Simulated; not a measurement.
**CH3AlO2: a spread of methods and bases**

How do the results and run time of CH3AlO2 respond when the settings are drawn wide?

Method: the settings change from run to run; program: unnamed code, Gaussian basis.

## (1) The geometry

An earlier PBE0-D4 in a triple-zeta def2 set relaxation fixed the geometry.

7 atoms, charge 0, spin multiplicity 1.

Atoms are counted from 1 here; the program's logs count them from 0.

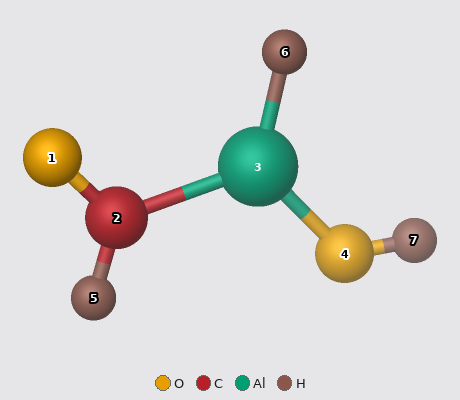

The structure; oxygen amber, carbon red, aluminium teal, hydrogen brown; atoms are numbered from 1 in the order of the file.

## (2) B3LYP5/6-31G*

This run has atoms shaken by 0.08 Å.

Input file in.yaml:

```yaml
crystal:
  periodic: [false, false, false]
  atoms:
    - {symbol: O, position_ang: [-0.989673, -2.143335, 0.733178]}
    - {symbol: C, position_ang: [-0.732087, -1.165847, -0.241932]}
    - {symbol: Al, position_ang: [0.291066, 0.390728, 0.341411]}
    - {symbol: O, position_ang: [0.696456, 1.494312, -0.913766]}
    - {symbol: H, position_ang: [-0.960398, -1.416324, -1.262673]}
    - {symbol: H, position_ang: [0.828696, 0.704861, 1.853632]}
    - {symbol: H, position_ang: [1.122820, 2.170253, -0.782875]}
basis:
  gaussian: {orbitals: "6-31G*"}
hamiltonian: {xc: {name: B3LYP5}}
output: {forces: true}
```

Run with:

```console
> dft run in.yaml --threads 2 --pin off --events-out ev --progress --plain --max-ram 4352MiB
```

The program printed, cut to the lines that bear on the results:

```text
Functional definition: B3LYP5
  name "B3LYP5"
  cite "Stephens, Devlin, Chabalowski & Frisch, J. Phys. Chem. 98, 11623 (1994) doi:10.1021/j100096a001"
  cite "Becke, Phys. Rev. A 38, 3098 (1988) doi:10.1103/PhysRevA.38.3098"
  cite "Lee, Yang & Parr, Phys. Rev. B 37, 785 (1988) doi:10.1103/PhysRevB.37.785"
  cite "Vosko, Wilk & Nusair, Can. J. Phys. 58, 1200 (1980) doi:10.1139/p80-159"
[...]
657 factors; integrals over basis functions are off by at most 6.7e-4 eV
[...]
mean field -11771.36426527 eV, -432.5896578313 hartree, gradient 6.9e-5 eV, S^2 0.000000; 0 other end points of the search recorded, 0 dependent functions left out
[...]
reference -11771.36449315 eV, -432.5896662057 hartree; 19, 19 occupied and 51, 51 virtual orbitals, 657 factors
Total energy: -11771.36449315 eV, -432.5896662057 hartree
Atom 0 at    -0.989673    -2.143335     0.733178 Å, force     1.292995     5.412656    -5.425574 eV/Å
Atom 1 at    -0.732087    -1.165847    -0.241932 Å, force    -0.886092    -5.352884     5.898936 eV/Å
Atom 2 at     0.291066     0.390728     0.341411 Å, force     0.525272     0.829689     0.675429 eV/Å
Atom 3 at     0.696456     1.494312    -0.913766 Å, force    -7.616827   -12.134241    -2.018818 eV/Å
Atom 4 at    -0.960398    -1.416324    -1.262673 Å, force    -0.532234    -0.430688    -0.732544 eV/Å
Atom 5 at     0.828696     0.704861     1.853632 Å, force    -0.305796    -0.250918    -0.588379 eV/Å
Atom 6 at     1.122820     2.170253    -0.782875 Å, force     7.522682    11.926387     2.190949 eV/Å
Dipole moment:     0.205227     0.479932    -0.197680 e Å
```

Run time: 1.3 s. Hardware: 2 threads of Arm Neoverse V1, shared host.

Largest force 14.468 eV/Å, dipole 2.68 D.

## (3) SVWN5/def2-TZVP

Set apart from the defaults: atoms shaken by 0.03 Å.

Input file in.yaml:

```yaml
crystal:
  periodic: [false, false, false]
  atoms:
    - {symbol: O, position_ang: [-1.034279, -2.096474, 0.755763]}
    - {symbol: C, position_ang: [-0.777031, -1.275435, -0.121239]}
    - {symbol: Al, position_ang: [0.333870, 0.368166, 0.354509]}
    - {symbol: O, position_ang: [0.680293, 1.519546, -0.862674]}
    - {symbol: H, position_ang: [-1.073685, -1.502124, -1.247685]}
    - {symbol: H, position_ang: [0.759228, 0.694860, 1.894582]}
    - {symbol: H, position_ang: [1.097843, 2.335843, -0.790516]}
basis:
  gaussian: {orbitals: def2-TZVP}
hamiltonian: {xc: {name: SVWN5}}
output: {forces: true}
```

Same command.

The program printed, cut to the lines that bear on the results:

```text
Functional definition: SVWN5
  name "SVWN5"
  cite "Dirac, Proc. Camb. Phil. Soc. 26, 376 (1930) doi:10.1017/S0305004100016108"
  cite "Slater, Phys. Rev. 81, 385 (1951) doi:10.1103/PhysRev.81.385"
  cite "Vosko, Wilk & Nusair, Can. J. Phys. 58, 1200 (1980) doi:10.1139/p80-159"
[...]
873 factors; their error is unknown
[...]
mean field -11711.86716592 eV, -430.4031797587 hartree, gradient 2.0e-5 eV, S^2 0.000000; 0 other end points of the search recorded, 0 dependent functions left out
[...]
reference -11711.86720502 eV, -430.4031811958 hartree; 19, 19 occupied and 129, 129 virtual orbitals, 873 factors
Total energy: -11711.86720502 eV, -430.4031811958 hartree
Atom 0 at    -1.034279    -2.096474     0.755763 Å, force     0.204368     1.149653    -1.161961 eV/Å
Atom 1 at    -0.777031    -1.275435    -0.121239 Å, force     0.048063    -1.024207    -0.187623 eV/Å
Atom 2 at     0.333870     0.368166     0.354509 Å, force    -0.045403     0.601371     0.199092 eV/Å
Atom 3 at     0.680293     1.519546    -0.862674 Å, force    -1.519612    -3.134486     0.054947 eV/Å
Atom 4 at    -1.073685    -1.502124    -1.247685 Å, force     0.079448     0.139215     1.224137 eV/Å
Atom 5 at     0.759228     0.694860     1.894582 Å, force    -0.085075    -0.203678    -0.428700 eV/Å
Atom 6 at     1.097843     2.335843    -0.790516 Å, force     1.318211     2.472131     0.300108 eV/Å
Dipole moment:     0.237523     0.421343    -0.201931 e Å
```

Wall time 1.1 s (2 threads of Arm Neoverse V1, shared host).

Largest force 3.484 eV/Å, dipole 2.52 D.

## (4) B2GP-PLYP/aug-cc-pVTZ

Input file in.yaml:

```yaml
crystal:
  periodic: [false, false, false]
  atoms:
    - {symbol: O, position_ang: [-0.993689, -2.062159, 0.724639]}
    - {symbol: C, position_ang: [-0.719232, -1.270347, -0.150620]}
    - {symbol: Al, position_ang: [0.302772, 0.384443, 0.374320]}
    - {symbol: O, position_ang: [0.654111, 1.461199, -0.884039]}
    - {symbol: H, position_ang: [-1.047465, -1.501660, -1.194594]}
    - {symbol: H, position_ang: [0.735284, 0.635925, 1.872433]}
    - {symbol: H, position_ang: [1.129521, 2.284600, -0.787839]}
basis:
  gaussian: {orbitals: aug-cc-pVTZ}
hamiltonian: {xc: {name: B2GP-PLYP}}
```

The command is unchanged.

The program printed, cut to the lines that bear on the results:

```text
Functional definition: B2GP-PLYP
  name "B2GP-PLYP"
  cite "Karton, Tarnopolsky, Lamère, Schatz & Martin, J. Phys. Chem. A 112, 12868 (2008) doi:10.1021/jp801805p"
  cite "Becke, Phys. Rev. A 38, 3098 (1988) doi:10.1103/PhysRevA.38.3098"
  cite "Lee, Yang & Parr, Phys. Rev. B 37, 785 (1988) doi:10.1103/PhysRevB.37.785"
[...]
1513 factors; integrals over basis functions are off by at most 1.3e-3 eV
[...]
mean field -11763.04717283 eV, -432.2840103218 hartree, gradient 3.4e-6 eV, S^2 0.000000; 0 other end points of the search recorded, 0 dependent functions left out
8 core orbitals not correlated: weight in the atoms' cores, before any rotation towards them, 1.000 or more for the frozen orbitals, at most 0.000 for the correlated occupied ones
reference -11763.04730978 eV, -432.2840153548 hartree; 11, 11 occupied and 238, 238 virtual orbitals, 1513 factors
second order -22.54301939 eV of doubles, -0.00000000 eV of singles
Total energy: -11771.16279677 eV, -432.5822540005 hartree
```

Run time: 11 s. Hardware: 2 threads of Arm Neoverse V1, shared host; peak memory 0.72 GiB.

## (5) r2SCAN0/def2-TZVPD

Options: multiplicity 3.

Changes to in.yaml since step 4:

```diff
@@ -11,3 +11,5 @@
 basis:
-  gaussian: {orbitals: aug-cc-pVTZ}
-hamiltonian: {xc: {name: B2GP-PLYP}}
+  gaussian: {orbitals: def2-TZVPD}
+magnetization: {spin_polarized: true, initial_magnetization: 2}
+hamiltonian: {xc: {name: r2SCAN0}}
+output: {forces: true}
```

Same command.

The program printed, cut to the lines that bear on the results:

```text
Functional definition: r2SCAN0
  name "r2SCAN0"
  cite "Bursch, Neugebauer, Ehlert & Grimme, J. Chem. Phys. 156, 134105 (2022) doi:10.1063/5.0086040"
  cite "Furness, Kaplan, Ning, Perdew & Sun, J. Phys. Chem. Lett. 11, 8208 (2020) doi:10.1021/acs.jpclett.0c02405"
  cite "Furness, Kaplan, Ning, Perdew & Sun, J. Phys. Chem. Lett. 11, 9248 (2020) doi:10.1021/acs.jpclett.0c03077"
  parent r2scan
[...]
989 factors; their error is unknown
[...]
mean field -11773.71836024 eV, -432.6761692260 hartree, gradient 4.2e-5 eV, S^2 2.013424; 0 other end points of the search recorded, 0 dependent functions left out
[...]
reference -11773.71837836 eV, -432.6761698917 hartree; 20, 18 occupied and 167, 169 virtual orbitals, 989 factors
Total energy: -11773.71837836 eV, -432.6761698917 hartree
Atom 0 at    -0.993689    -2.062159     0.724639 Å, force    -0.547198    -1.589091     1.761463 eV/Å
Atom 1 at    -0.719232    -1.270347    -0.150620 Å, force     0.695535     1.855128    -1.761614 eV/Å
Atom 2 at     0.302772     0.384443     0.374320 Å, force    -0.293894    -0.388102    -0.399395 eV/Å
Atom 3 at     0.654111     1.461199    -0.884039 Å, force     0.041388     0.026703     0.132007 eV/Å
Atom 4 at    -1.047465    -1.501660    -1.194594 Å, force     0.338280     0.455112     0.445098 eV/Å
Atom 5 at     0.735284     0.635925     1.872433 Å, force    -0.094800    -0.111843    -0.164772 eV/Å
Atom 6 at     1.129521     2.284600    -0.787839 Å, force    -0.139312    -0.247907    -0.012788 eV/Å
Dipole moment:     0.138411     0.282596    -0.101184 e Å
```

Wall time 12 s (2 threads of Arm Neoverse V1, shared host); peak memory 0.5 GiB.

Largest force 2.651 eV/Å, dipole 1.59 D, ⟨S²⟩ 2.013.

## (6) wB97X/STO-3G

Options: density fitting with def2-universal-jkfit.

Changes to in.yaml since step 5:

```diff
@@ -11,5 +11,4 @@
 basis:
-  gaussian: {orbitals: def2-TZVPD}
-magnetization: {spin_polarized: true, initial_magnetization: 2}
-hamiltonian: {xc: {name: r2SCAN0}}
+  gaussian: {orbitals: STO-3G, fitting: {mean_field: def2-universal-jkfit}}
+hamiltonian: {xc: {name: wB97X}}
 output: {forces: true}
```

Same command.

The program printed, cut to the lines that bear on the results:

```text
Functional definition: wB97X
  name "wB97X"
  cite "Chai & Head-Gordon, J. Chem. Phys. 128, 084106 (2008) doi:10.1063/1.2834918"
  cite "Becke, J. Chem. Phys. 107, 8554 (1997) doi:10.1063/1.475007"
[...]
  # The coefficients of nought are those of the uniform gas.
[...]
      + exact_x_lr(omega)
[...]
      + integral(e_c_pw_opposite_spin*poly(b97_u_opposite, 1, cos1, cos2, cos3, cos4))
411 factors; integrals over basis functions are off by at most 7.0e-3 eV
411 factors; integrals over basis functions are off by at most 3.0e-7 eV
[...]
mean field -11625.63931099 eV, -427.2343645376 hartree, gradient 1.5e-5 eV, S^2 0.000000; 0 other end points of the search recorded, 0 dependent functions left out
[...]
reference -11625.63929419 eV, -427.2343639202 hartree; 19, 19 occupied and 8, 8 virtual orbitals, 411 factors
Total energy: -11625.63929419 eV, -427.2343639202 hartree
Atom 0 at    -0.993689    -2.062159     0.724639 Å, force    -1.227627    -3.215748     2.958889 eV/Å
Atom 1 at    -0.719232    -1.270347    -0.150620 Å, force     1.918336     4.021742    -1.687840 eV/Å
Atom 2 at     0.302772     0.384443     0.374320 Å, force     0.346130     0.512486     0.309853 eV/Å
Atom 3 at     0.654111     1.461199    -0.884039 Å, force    -2.057125    -3.539186    -0.481908 eV/Å
Atom 4 at    -1.047465    -1.501660    -1.194594 Å, force    -0.075286     0.075769    -0.618089 eV/Å
Atom 5 at     0.735284     0.635925     1.872433 Å, force    -0.452412    -0.246715    -1.614028 eV/Å
Atom 6 at     1.129521     2.284600    -0.787839 Å, force     1.547985     2.391651     1.133124 eV/Å
Dipole moment:     0.241054     0.449100    -0.049581 e Å
```

Wall time 1.4 s (2 threads of Arm Neoverse V1, shared host).

Largest force 4.765 eV/Å, dipole 2.46 D.

## (7) PBE0-DH/STO-3G

Set apart from the defaults: a point charge of 1.00 e beside it.

Changes to in.yaml since step 6:

```diff
@@ -11,4 +11,4 @@
 basis:
-  gaussian: {orbitals: STO-3G, fitting: {mean_field: def2-universal-jkfit}}
-hamiltonian: {xc: {name: wB97X}}
+  gaussian: {orbitals: STO-3G, point_charges: [{charge: 1.00, position_ang: [6.012, -0.780, 0.118]}]}
+hamiltonian: {xc: {name: PBE0-DH}}
 output: {forces: true}
```

Launched as before.

The program printed, cut to the lines that bear on the results:

```text
Functional definition: PBE0-DH
  name "PBE0-DH"
  cite "Brémond & Adamo, J. Chem. Phys. 135, 024106 (2011) doi:10.1063/1.3604569"
  cite "Perdew, Burke & Ernzerhof, Phys. Rev. Lett. 77, 3865 (1996) doi:10.1103/PhysRevLett.77.3865"
[...]
348 factors; integrals over basis functions are off by at most 5.3e-5 eV
[...]
mean field -11615.68049400 eV, -426.8683847635 hartree, gradient 3.1e-6 eV, S^2 0.000000; 0 other end points of the search recorded, 0 dependent functions left out
8 core orbitals not correlated: weight in the atoms' cores, before any rotation towards them, 0.999 or more for the frozen orbitals, at most 0.000 for the correlated occupied ones
reference -11615.68050322 eV, -426.8683851025 hartree; 11, 11 occupied and 8, 8 virtual orbitals, 348 factors
second order -6.69571462 eV of doubles, -0.00000000 eV of singles
[...]
Total energy: -11616.51746755 eV, -426.8991429742 hartree
Atom 0 at    -0.993689    -2.062159     0.724639 Å, force    -1.097576    -2.916528     2.687567 eV/Å
Atom 1 at    -0.719232    -1.270347    -0.150620 Å, force     1.875776     3.686970    -1.576785 eV/Å
Atom 2 at     0.302772     0.384443     0.374320 Å, force    -0.060301     0.637173     0.283790 eV/Å
Atom 3 at     0.654111     1.461199    -0.884039 Å, force    -1.708733    -3.441890    -0.331449 eV/Å
Atom 4 at    -1.047465    -1.501660    -1.194594 Å, force    -0.024887     0.161631    -0.438562 eV/Å
Atom 5 at     0.735284     0.635925     1.872433 Å, force    -0.336706    -0.281198    -1.738633 eV/Å
Atom 6 at     1.129521     2.284600    -0.787839 Å, force     1.307152     2.176343     1.111412 eV/Å
Dipole moment:     0.194487     0.426613    -0.047899 e Å
```

Run time: 1.2 s. Hardware: 2 threads of Arm Neoverse V1, shared host.

Largest force 4.427 eV/Å, dipole 2.26 D.

## (8) B3LYP5/6-31G*

Set apart from the defaults: charge -1, multiplicity 2.

Changes to in.yaml since step 7:

```diff
@@ -11,4 +11,5 @@
 basis:
-  gaussian: {orbitals: STO-3G, point_charges: [{charge: 1.00, position_ang: [6.012, -0.780, 0.118]}]}
-hamiltonian: {xc: {name: PBE0-DH}}
-output: {forces: true}
+  gaussian: {orbitals: "6-31G*"}
+total_charge: -1
+magnetization: {spin_polarized: true, initial_magnetization: 1}
+hamiltonian: {xc: {name: B3LYP5}}
```

The command is unchanged.

The program printed, cut to the lines that bear on the results:

```text
Functional definition: B3LYP5
  name "B3LYP5"
  cite "Stephens, Devlin, Chabalowski & Frisch, J. Phys. Chem. 98, 11623 (1994) doi:10.1021/j100096a001"
  cite "Becke, Phys. Rev. A 38, 3098 (1988) doi:10.1103/PhysRevA.38.3098"
  cite "Lee, Yang & Parr, Phys. Rev. B 37, 785 (1988) doi:10.1103/PhysRevB.37.785"
  cite "Vosko, Wilk & Nusair, Can. J. Phys. 58, 1200 (1980) doi:10.1139/p80-159"
[...]
658 factors; integrals over basis functions are off by at most 7.1e-4 eV
[...]
mean field -11772.99132856 eV, -432.6494513044 hartree, gradient 6.5e-5 eV, S^2 0.754281; 0 other end points of the search recorded, 0 dependent functions left out
reference -11772.99156699 eV, -432.6494600667 hartree; 20, 19 occupied and 50, 51 virtual orbitals, 658 factors
Total energy: -11772.99156699 eV, -432.6494600667 hartree
```

Run time: 1.9 s. Hardware: 2 threads of Arm Neoverse V1, shared host.

⟨S²⟩ 0.754.

## (9) B97/x2c-TZVPPall

Changes to in.yaml since step 8:

```diff
@@ -11,5 +11,3 @@
 basis:
-  gaussian: {orbitals: "6-31G*"}
-total_charge: -1
-magnetization: {spin_polarized: true, initial_magnetization: 1}
-hamiltonian: {xc: {name: B3LYP5}}
+  gaussian: {orbitals: x2c-TZVPPall}
+hamiltonian: {xc: {name: B97}}
```

Launched as before.

The program printed, cut to the lines that bear on the results:

```text
Functional definition: B97
  name "B97"
  cite "Becke, J. Chem. Phys. 107, 8554 (1997) doi:10.1063/1.475007"
[...]
      + integral(e_c_pw_opposite_spin*poly(b97_u_opposite, cos0, cos1, cos2))
945 factors; their error is unknown
[...]
mean field -11792.34810007 eV, -433.3607995369 hartree, gradient 5.9e-5 eV, S^2 0.000000; 0 other end points of the search recorded, 0 dependent functions left out
reference -11792.34812669 eV, -433.3608005154 hartree; 19, 19 occupied and 158, 158 virtual orbitals, 945 factors
Total energy: -11792.34812669 eV, -433.3608005154 hartree
Relativity: scalar
```

Run time: 4.8 s. Hardware: 2 threads of Arm Neoverse V1, shared host; peak memory 0.36 GiB.

## (10) r2SCANh/def2-mTZVPP

Options: unrestricted orbitals, relativity set to scalar.

Changes to in.yaml since step 9:

```diff
@@ -11,3 +11,4 @@
 basis:
-  gaussian: {orbitals: x2c-TZVPPall}
-hamiltonian: {xc: {name: B97}}
+  gaussian: {orbitals: def2-mTZVPP}
+magnetization: {spin_polarized: true, initial_magnetization: 0}
+hamiltonian: {xc: {name: r2SCANh}, pseudopotentials: {relativity: scalar}}
```

Launched as before.

The program printed, cut to the lines that bear on the results:

```text
Functional definition: r2SCANh
  name "r2SCANh"
  cite "Bursch, Neugebauer, Ehlert & Grimme, J. Chem. Phys. 156, 134105 (2022) doi:10.1063/5.0086040"
  cite "Furness, Kaplan, Ning, Perdew & Sun, J. Phys. Chem. Lett. 11, 8208 (2020) doi:10.1021/acs.jpclett.0c02405"
  cite "Furness, Kaplan, Ning, Perdew & Sun, J. Phys. Chem. Lett. 11, 9248 (2020) doi:10.1021/acs.jpclett.0c03077"
  parent r2scan
[...]
891 factors; their error is unknown
[...]
mean field -11789.35723508 eV, -433.2508872758 hartree, gradient 6.7e-5 eV, S^2 0.000000; 1 other end points of the search recorded, 0 dependent functions left out
reference -11789.35724827 eV, -433.2508877607 hartree; 19, 19 occupied and 85, 85 virtual orbitals, 891 factors
Total energy: -11789.35724827 eV, -433.2508877607 hartree
Relativity: scalar
```

It took 4.9 s on 2 threads of Arm Neoverse V1, shared host; peak memory 0.27 GiB.

⟨S²⟩ 0.000.

## (11) The runs in one table

```csv
level,charge,multiplicity,geometry,functions,energy (eV),time
B3LYP5/6-31G*,0,1,shaken,70,-11771.364,1.3 s
SVWN5/def2-TZVP,0,1,shaken,148,-11711.867,1.1 s
B2GP-PLYP/aug-cc-pVTZ,0,1,relaxed,257,-11771.163,11 s
r2SCAN0/def2-TZVPD,0,3,relaxed,187,-11773.718,12 s
wB97X/STO-3G,0,1,relaxed,27,-11625.639,1.4 s
PBE0-DH/STO-3G,0,1,"relaxed, point charge",27,-11616.517,1.2 s
B3LYP5/6-31G*,-1,2,relaxed,70,-11772.992,1.9 s
B97/x2c-TZVPPall,0,1,relaxed,177,-11792.348,4.8 s
r2SCANh/def2-mTZVPP,0,1,relaxed,104,-11789.357,4.9 s
```

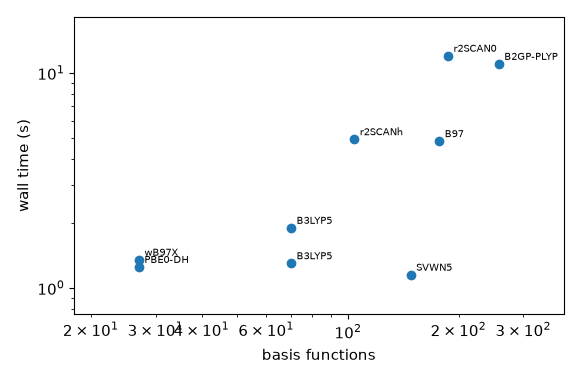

Wall time against the number of basis functions (shared host).

## (12) What came out

```
                                         quantity                     value
                                             runs                         9
                                         quickest    SVWN5/def2-TZVP, 1.1 s
                                          slowest  r2SCAN0/def2-TZVPD, 12 s
spread of total energies, same state and geometry                  166.7 eV
```

What this shows: Run time spans a factor of 10, from SVWN5/def2-TZVP to r2SCAN0/def2-TZVPD. The jobs differ in tasks and options as well as level. The totals spread over 167 eV; they can't be compared across methods or bases. Some of these runs are scalar-relativistic and others not, which shifts the totals of all-electron atoms past neon by eV; core potentials, where a basis has them, take the core out of the total altogether. At the PBE0-D4/def2-TZVP geometry and in the same state, runs without warnings or point charges leave forces up to 4.76 eV/Å (wB97X/STO-3G), against 14.5 eV/Å where the atoms were moved.
